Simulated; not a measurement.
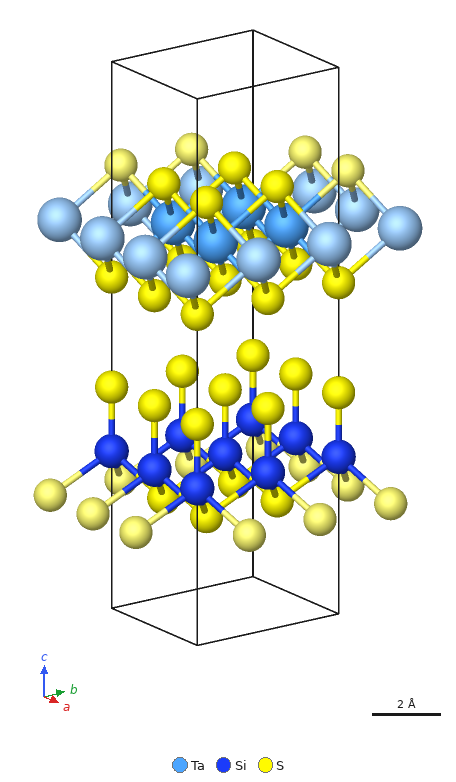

Figure 1. The input geometry (ball-and-stick view of the 2 × 2 repeat of the cell, with the vacuum cut short, seen slightly off an axis; neighbours outside the cell are drawn fainter). An atom can appear more than once, as a periodic image. Near neighbours in the periodic cell (some may lie outside the picture): Ta has 6 S at 2.48 Å; Si has 4 S at 1.93 to 2.30 Å; S has 3 Si at 2.30 Å; S has 1 Si at 1.93 Å; S has 3 Ta at 2.48 Å.

# Run report: TaSiS4, single-point calculation

TaSiS4 (6 atoms in the cell), computed with DFT, PBE, dispersion d3bj, plane waves, PAW, no spin polarisation.

The structure was made by a generator, so it may or may not be a known phase.

Input file
```yaml
crystal:
  lattice:
    - [3.4006969066, 2.341e-07, 0.0]
    - [-1.7003486561, 2.9450897946, 0.0]
    - [0.0, 0.0, 42.6794622578]
  atoms:
    - { symbol: Ta, position: [0.3333333333, 0.6666666667, 0.3447340212] }
    - { symbol: Si, position: [0.0, 0.0, 0.1864715014] }
    - { symbol: S, position: [0.6666666667, 0.3333333333, 0.1583803141] }
    - { symbol: S, position: [0.0, 0.0, 0.2317091912] }
    - { symbol: S, position: [0.0, 0.0, 0.3093609967] }
    - { symbol: S, position: [0.6666666667, 0.3333333333, 0.3802943443] }
  periodic: [true, true, false]
basis:
  ecutwfc: 420
kpoints:
  mp_grid: { grid: [8, 8, 1] }
hamiltonian:
  xc: pbe
  dispersion: d3bj
scf:
  occupations: { method: tetrahedron }
output:
  forces: true
  eigenvalues: true
  stress: true
```

Launched with:
```bash
dft run input.yaml --threads 1 --pin off --max-ram 2560MiB --backend cpu --events-out ev --progress --plain --runs-dir out
```

Output
```
Warning: output.forces, output.stress, relax.cell or npt_langevin: where a Kohn–Sham band that disperses or a degenerate level is filled in part under the method tetrahedron, the forces or the stress that this run publishes need not agree with its energy (scf.occupations.method in the input reference, under Limitations); prefer a smearing scheme for the forces or the stress
band count auto-derived: 28 (N_el = 41.0; filled up to band 21; 27 by the electrons, moments and atoms)
Engine: dft, aarch64-unknown-linux-gnu
Pseudopotentials: kind: paw
Pseudopotential: Ta, paw, valence charge 13, recommended cutoff 420 eV (normal), Ta.paw
Pseudopotential: Si, paw, valence charge 4, recommended cutoff 420 eV (normal), Si.paw
Pseudopotential: S, paw, valence charge 6, recommended cutoff 420 eV (normal), S.paw
Functional definition: PBE
  parameter kappa = 0.804
  parameter beta = 0.06672455060314922
  exchange = pbe_x(kappa = kappa, mu = beta*pi^2/3)
  correlation = pbe_c(beta = beta)
Crystal: 6 atoms, lattice volume = 427.450 Å³
Basis set: ecut = 420 eV, 8399 PW (Γ), exchange–correlation on 48×48×576 points (8 copies of the dense FFT grid, shifted against one another)
Bands: 28, of which v1, the nominal top of the filled ones, is band 21 counted from 1 (20 counted from 0)
Symmetry: 6 space group operations
Space group: P3m1 (ITA 156), of the structure as read, at distance tolerance 7.5e-5 Å
k-points: 10 of 64 (time reversal used)
Non-local potential: Ta, projectors of the file, l = 0: 3, l = 1: 2, l = 2: 2, l = 3: 1
Non-local potential: Si, projectors of the file, l = 0: 2, l = 1: 2, l = 2: 2
Non-local potential: S, projectors of the file, l = 0: 2, l = 1: 2, l = 2: 2
PAW form: soft (Blöchl's): semilocal exchange-correlation on the pseudo side does not see the compensation charge
PAW one-centre angular grid: Ta, 590 points (default); XC on 64 Gauss nodes
PAW one-centre angular grid: Si, 110 points (default); XC on 64 Gauss nodes
PAW one-centre angular grid: S, 110 points (default); XC on 64 Gauss nodes
Initial density: superposition of atomic densities (neutral atoms: chi_scale 0, normalization atom), corrected by the library's trained network
Initial wavefunctions: pseudopotential atomic-orbital guess
Functional: x = pbe(κ = 0.804, μ = 0.2195149727645171), c = pbe(β = 0.06672455060314922)
SCF iter   1: F=—  HF=-14181.481649 eV  |F-HF|=—  |Δ(HF+E_count)|=         —  Δρ=2.31e-3  dr2=2.12e-1  ethr=1.77e-3  ⟨swp⟩=15.0  Hψ=2470  notcnv=0
preconditioner: auto → none  [metal: no gap  n_scr=24 (ndim 8)  ℏωp=10.3 eV  f_vac=0.689  sad-step TF]
SCF iter   2: F=—  HF=-14181.479494 eV  |F-HF|=—  |Δ(HF+E_count)|=   2.15e-3  Δρ=1.26e-3  dr2=8.32e-2  ethr=5.18e-4  ⟨swp⟩=1.7  Hψ=378  notcnv=0  defer=14
SCF iter   3: F=—  HF=-14181.552279 eV  |F-HF|=—  |Δ(HF+E_count)|=   7.28e-2  Δρ=6.05e-3  dr2=5.61e0  ethr=2.03e-4  ⟨swp⟩=4.2  Hψ=613  notcnv=0  defer=25  recentre
SCF iter   4: F=—  HF=-14181.485933 eV  |F-HF|=—  |Δ(HF+E_count)|=   6.63e-2  Δρ=1.42e-3  dr2=3.46e-1  ethr=2.03e-4  ⟨swp⟩=3.2  Hψ=580  notcnv=0  defer=30
SCF iter   5: F=—  HF=-14181.465722 eV  |F-HF|=—  |Δ(HF+E_count)|=   2.02e-2  Δρ=1.41e-3  dr2=7.48e-2  ethr=2.03e-4  ⟨swp⟩=2.5  Hψ=346  notcnv=0  defer=30
SCF iter   6: F=—  HF=-14181.474614 eV  |F-HF|=—  |Δ(HF+E_count)|=   8.89e-3  Δρ=6.37e-4  dr2=2.62e-2  ethr=1.82e-4  ⟨swp⟩=2.8  Hψ=403  notcnv=0  defer=25
SCF iter   7: F=—  HF=-14181.476094 eV  |F-HF|=—  |Δ(HF+E_count)|=   1.48e-3  Δρ=2.12e-3  dr2=3.57e-1  ethr=6.38e-5  ⟨swp⟩=3.5  Hψ=407  notcnv=0  defer=25  recentre
SCF iter   8: F=—  HF=-14181.478429 eV  |F-HF|=—  |Δ(HF+E_count)|=   2.33e-3  Δρ=4.07e-4  dr2=2.64e-2  ethr=6.38e-5  ⟨swp⟩=2.7  Hψ=348  notcnv=0  defer=25
SCF iter   9: F=—  HF=-14181.470917 eV  |F-HF|=—  |Δ(HF+E_count)|=   7.51e-3  Δρ=5.57e-4  dr2=3.65e-2  ethr=6.38e-5  ⟨swp⟩=1.4  Hψ=280  notcnv=0  defer=25
SCF iter  10: F=—  HF=-14181.472780 eV  |F-HF|=—  |Δ(HF+E_count)|=   1.86e-3  Δρ=1.27e-4  dr2=5.74e-4  ethr=6.38e-5  ⟨swp⟩=1.0  Hψ=328  notcnv=0  defer=25
SCF iter  11: F=—  HF=-14181.472695 eV  |F-HF|=—  |Δ(HF+E_count)|=   8.50e-5  Δρ=1.13e-4  dr2=3.60e-4  ethr=1.40e-6  ⟨swp⟩=3.6  Hψ=408  notcnv=0  defer=25
SCF iter  12: F=—  HF=-14181.473373 eV  |F-HF|=—  |Δ(HF+E_count)|=   6.78e-4  Δρ=2.07e-5  dr2=1.95e-5  ethr=8.78e-7  ⟨swp⟩=3.1  Hψ=370  notcnv=0  defer=25
SCF iter  13: F=—  HF=-14181.472840 eV  |F-HF|=—  |Δ(HF+E_count)|=   5.33e-4  Δρ=1.96e-5  dr2=2.70e-5  ethr=4.75e-8  ⟨swp⟩=2.8  Hψ=485  notcnv=0  defer=25
SCF iter  14: F=—  HF=-14181.472658 eV  |F-HF|=—  |Δ(HF+E_count)|=   1.82e-4  Δρ=1.63e-5  dr2=4.92e-5  ethr=4.75e-8  ⟨swp⟩=3.4  Hψ=380  notcnv=0  defer=25
SCF iter  15: F=—  HF=-14181.472910 eV  |F-HF|=—  |Δ(HF+E_count)|=   2.52e-4  Δρ=1.12e-5  dr2=6.45e-6  ethr=4.75e-8  ⟨swp⟩=3.2  Hψ=370  notcnv=0  defer=25
SCF iter  16: F=—  HF=-14181.472883 eV  |F-HF|=—  |Δ(HF+E_count)|=   2.70e-5  Δρ=8.22e-6  dr2=4.12e-6  ethr=1.57e-8  ⟨swp⟩=2.6  Hψ=381  notcnv=0  defer=25
SCF iter  17: F=—  HF=-14181.472903 eV  |F-HF|=—  |Δ(HF+E_count)|=   1.98e-5  Δρ=3.97e-6  dr2=5.30e-7  ethr=1.00e-8  ⟨swp⟩=2.6  Hψ=395  notcnv=0  defer=25
SCF iter  18: F=-14181.472888 eV  HF=-14181.472888 eV  |F-HF|=4.91e-10  |Δ(HF+E_count)|=   1.46e-5  Δρ=9.80e-7  dr2=6.68e-9  ethr=2.44e-10  ⟨swp⟩=11.6  Hψ=1687  notcnv=0
SCF 1 converged in 18 iterations: F = -14181.472888 eV  dr2 = 6.68e-9
  greatest PAW one-centre occupation: 0.999 electrons in one spin orbital (limit 2), on the Ta atom at site 0 (counted from 0), in its partial waves of l = 0
```

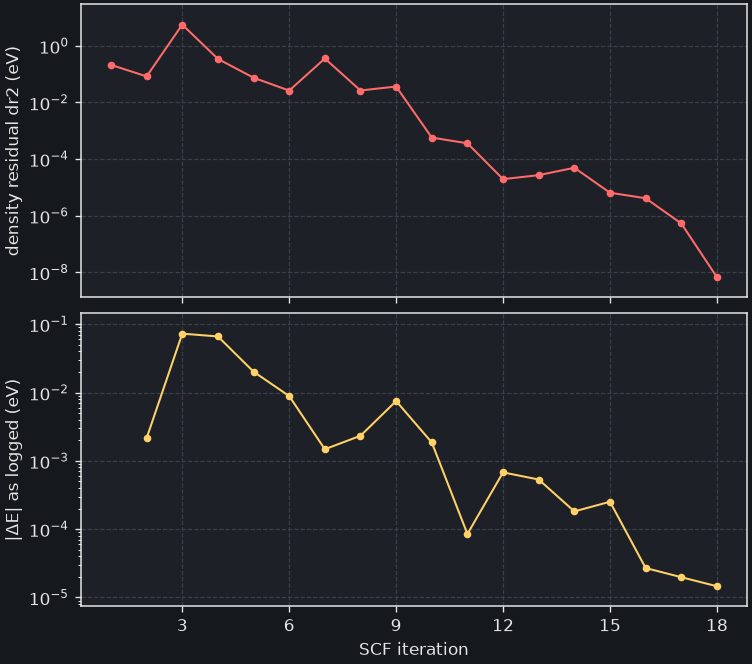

Figure 2. Convergence of the self-consistent field: density residual dr2 and size of the energy change against the SCF iteration. The residual falls unevenly and jumps up by a factor of two or more 2 times on the way down.

```
SCF converged after 18 iterations
Stability not checked: this state was not tested for a lower state beside it, because cold or Methfessel-Paxton smearing, or corrected tetrahedra, fill the levels in a way that the test cannot read (fill_not_monotonic; see scf.lower_state_search)
Free energy (F): -14181.472888 eV
Harris-Foulkes:  -14181.472888 eV  (|F-HF|=4.91e-10)
Internal energy: -14181.471938 eV  (E = F + TS)
E sigma→0 (E₀):  -14181.472888 eV
Entropy (-TS):   -0.000951 eV (-0.158 meV/atom)
Fermi energy:    -4.295177 eV
--- Per-component energies (eV) ---
  E_band       = -739.695293
  E_kinetic    = 834.484813
  E_local      = -104919.046456  (includes V_loc(G=0)·N_el)
  E_nonlocal   = 153.576778
  E_hartree    = 51963.445046
  E_xc         = -662.152289
  E_vxc        = -600.516112  (∫ρ·V_xc dr)
  E_paw        = -11310.322845  (= ΣΔE_a)
  E_vpaw       = -135.077544  (= ΣTr[D̂ρ^β])
  E_aug_tail   = 0.000155  (compensation charges beyond the density's cutoff)
  E_ewald      = 49760.255250
  E_disp       = -1.712390  (pairwise vdW)
  E_smearing   = -0.000951  (= −TS)
  E_closure    = 0.000000  (closes the sum)
  Σ components = -14181.472888   (vs F -14181.472888, Δ=0.00e0)
--- Forces (eV/Å), atoms counted from 1 ---
  atom   1  Ta     0.00000000    -0.00000000    -0.01110687
  atom   2  Si     0.00000000     0.00000000     0.28300974
  atom   3  S      0.00000000    -0.00000000    -0.10720712
  atom   4  S      0.00000000     0.00000000    -0.17257762
  atom   5  S     -0.00000000     0.00000000    -0.02472031
  atom   6  S      0.00000000    -0.00000000     0.03261636
  max |Σ_I F_I| component: 1.42e-5 eV/Å
--- 2D stress c σ (N/m, compression-positive) ---
        0.122810      -0.000000       0.000000
       -0.000000       0.122810       0.000000
        0.000000       0.000000       0.000000
  P = ½ c Tr σ = 0.1228 N/m
--- Band table (eV; the first three rows and the last of 10) ---
  k-point 0: bands = ["-73.2621", "-39.7072", "-39.6946", "-39.6946", "-21.2335", "-18.9892", "-17.6599", "-17.4728", "-11.8806", "-10.4555", "-8.4245", "-8.2785", "-8.2785", "-8.1501", "-8.1501", "-6.7309", "-5.1860", "-5.1860", "-4.2869", "-4.2869", "-4.2687", "-4.2687", "-3.9359", "-3.6764", "-1.6154 (-1.6158°)", "-1.4400", "-1.4400", "-0.5360"]
  k-point 1: bands = ["-73.2606", "-39.7312", "-39.7030", "-39.7003", "-21.0464", "-18.7709", "-17.5736", "-17.4325", "-11.7959", "-10.2059", "-9.3011", "-8.8470", "-8.4344", "-8.2579", "-8.1728", "-6.5792", "-6.3482", "-5.8442", "-4.9929", "-4.3559", "-4.2803", "-3.5502", "-3.3554", "-3.0556", "-1.7706 (-1.7706°)", "-1.1220", "-1.0138", "-0.9029"]
  k-point 2: bands = ["-73.2570", "-39.8186", "-39.7233", "-39.6836", "-20.5208", "-18.2063", "-17.4440", "-17.2384", "-12.1093", "-10.5401", "-9.7236", "-9.2769", "-8.9905", "-8.4531", "-8.1762", "-8.0467", "-6.3990", "-6.3870", "-6.1838", "-4.7974", "-4.6046", "-3.6021", "-2.7905", "-2.6444", "-1.7326", "-0.8182 (-0.8182°)", "-0.6231", "-0.3341"]
  k-point 9: bands = ["-73.2508", "-39.8949", "-39.8288", "-39.6552", "-19.1576", "-17.2652", "-17.0583", "-16.9135", "-13.6846", "-11.6533", "-10.1828", "-9.6463", "-9.4709", "-8.9623", "-8.6883", "-8.0297", "-7.8442", "-7.4117", "-7.1430", "-6.3098", "-3.5834", "-2.8217", "-2.4832", "-2.4441", "-2.2790", "-0.6148", "-0.2883", "0.3514"]
  ° read free of the cell's end (the report's vacuum.weakly_bound_levels)
```

Key numbers

| quantity | value |
| --- | --- |
| outcome | converged |
| electrons treated | 41 |
| free energy | −14181.4729 eV |
| Fermi energy | −4.295 eV |
| gap on the k-point mesh | none (metallic) |
| largest force (length of the vector) | 0.283 eV/Å |
| hardware | 1 thread of Arm Neoverse N1, 54 GiB of memory available, shared host |
| wall time | 33 s |
| peak memory | 0.5 GiB |

Remarks

Settings chosen away from the usual ones: scf.occupations.width removed; scf.occupations.method set to tetrahedron (from gaussian); kpoints.mp_grid.grid set to [8, 8, 1] (from [12, 12, 1]). These settings are looser than, or depart from, a standard set-up, so the numbers are not reference values for this system. The program warns: forces and stress from tetrahedron occupations may miss the slope of the energy. Spin–orbit coupling is left out, which matters for Ta. The cell holds an odd number of electrons but the run has no spin polarisation, so a band is left half filled.
